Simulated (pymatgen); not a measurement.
# X-ray and neutron powder patterns of NaNi₂BiO₆

NaNi₂BiO₆ in the trigonal space group R3, with a = 5.330 Å and c = 13.015 Å (computed by DFT). Both patterns were computed from this one structure by kinematic theory, for Mo Kα radiation (0.7107 Å) and neutrons of 2.41 Å (nuclear scattering alone). The axis Q = 4π sin θ/λ doesn’t depend on the wavelength, so lines of the same planes stand at the same place.

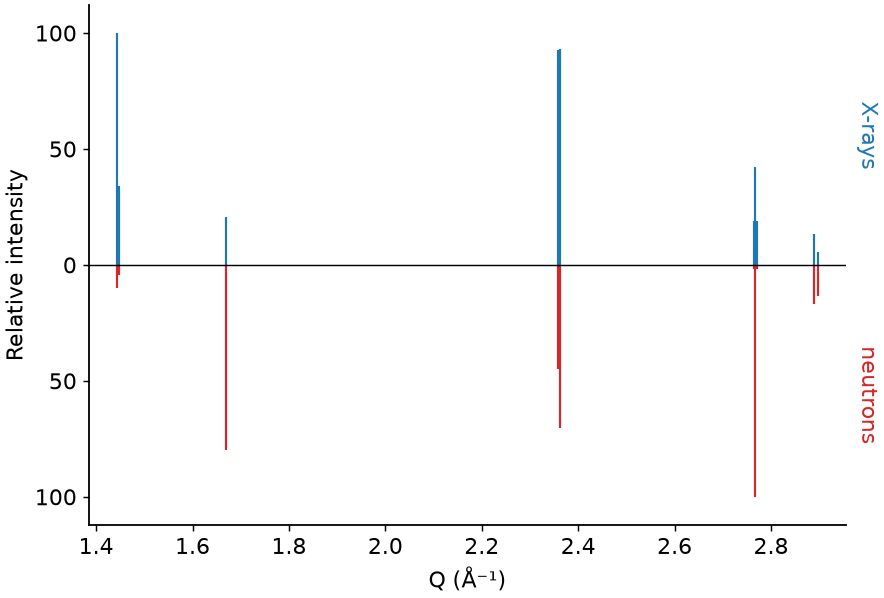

In the range that both cover, (101) (d = 4.350 Å) is the strongest line with X-rays and (21̄3) (d = 2.271 Å) with neutrons. (012) goes from 21 % with X-rays to 80 % with neutrons. (101) goes from 100 % with X-rays to 10 % with neutrons. X-rays scatter from electrons, so Bi with 83 of them outweighs O with 8, and the atoms' scattering falls off towards high Q. Neutrons scatter from nuclei, without such a fall-off, and with scattering lengths that have nothing to do with the number of electrons: 8.5 fm for Bi, 10.3 fm for Ni, 3.6 fm for Na and 5.8 fm for O. The X-ray pattern was computed with B factors of 1.0 to 1.8 Å², the neutron pattern with the atoms at rest. Both patterns are scaled to their strongest line in the range shown; lines under about 0.5 % are missing. The run says nothing on whether this crystal structure is the stable one.

Wall times of the underlying runs (pymatgen, NaNi2BiO6), all on 1 thread of Arm Neoverse N1, shared host:

| run | wall time |
| --- | --- |
| X-ray powder pattern | 2.7 s |
| neutron powder pattern | 2.7 s |
